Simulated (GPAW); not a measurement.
# The P K absorption edge of AsP with and without a core hole

AsP in the trigonal space group R3m, with a = 3.685 Å and c = 9.979 Å. Nearest to the absorbing atom are six As at 2.45 to 3.00 Å. GPAW gave the spectrum, with LDA and dipole transitions into the empty bands. The lines are broadened by a Gaussian of 0.9 eV full width that widens to 3.5 eV at 25 eV.

Both curves are for the same site and scaled to the same mean over the first 20 eV, so a change of the whole doesn't show. Each counts energy from its own Fermi level.

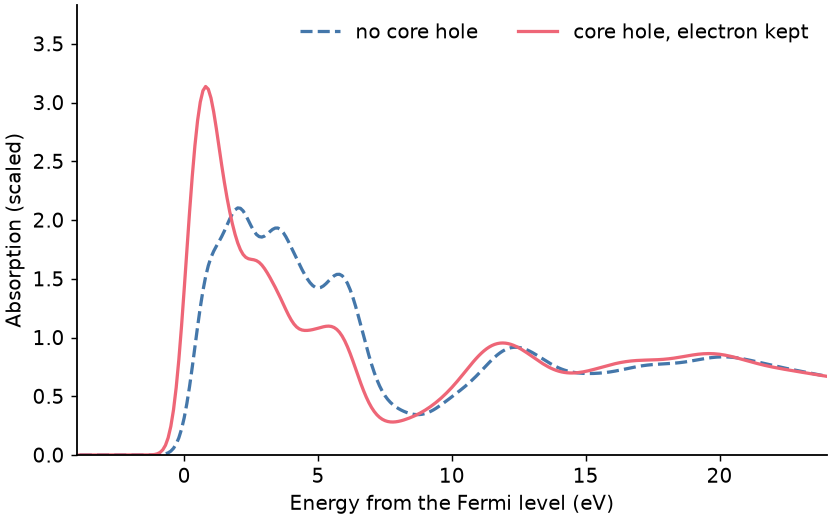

Point by point the curves differ by up to 56 % of the greatest height. A strong maximum moves from 2.0 to 0.8 eV and grows to 1.5 times its height. The cell is small for a core hole: its images are 6.5 Å away. Whether AsP takes this structure at room conditions isn't tested here.

Values given without a source come from calculations.

Run times and hardware (GPAW, LDA, AsP, cutoff 430 eV), all on 4 MPI ranks of Arm Neoverse V1, shared host:

| run | atoms | k-mesh | spectrum's k-mesh | empty bands | core hole | wall time |
| --- | --- | --- | --- | --- | --- | --- |
| SCF | 2 | 8×8×8 | – | – | – | 5.5 s |
| core-level spectrum | 2 | 11×11×11 | 10×10×10 | 27 | – | 91 s |
| core-level spectrum | 14 | 4×4×4 | 5×5×5 | 165 | XCH | 9.6 min |
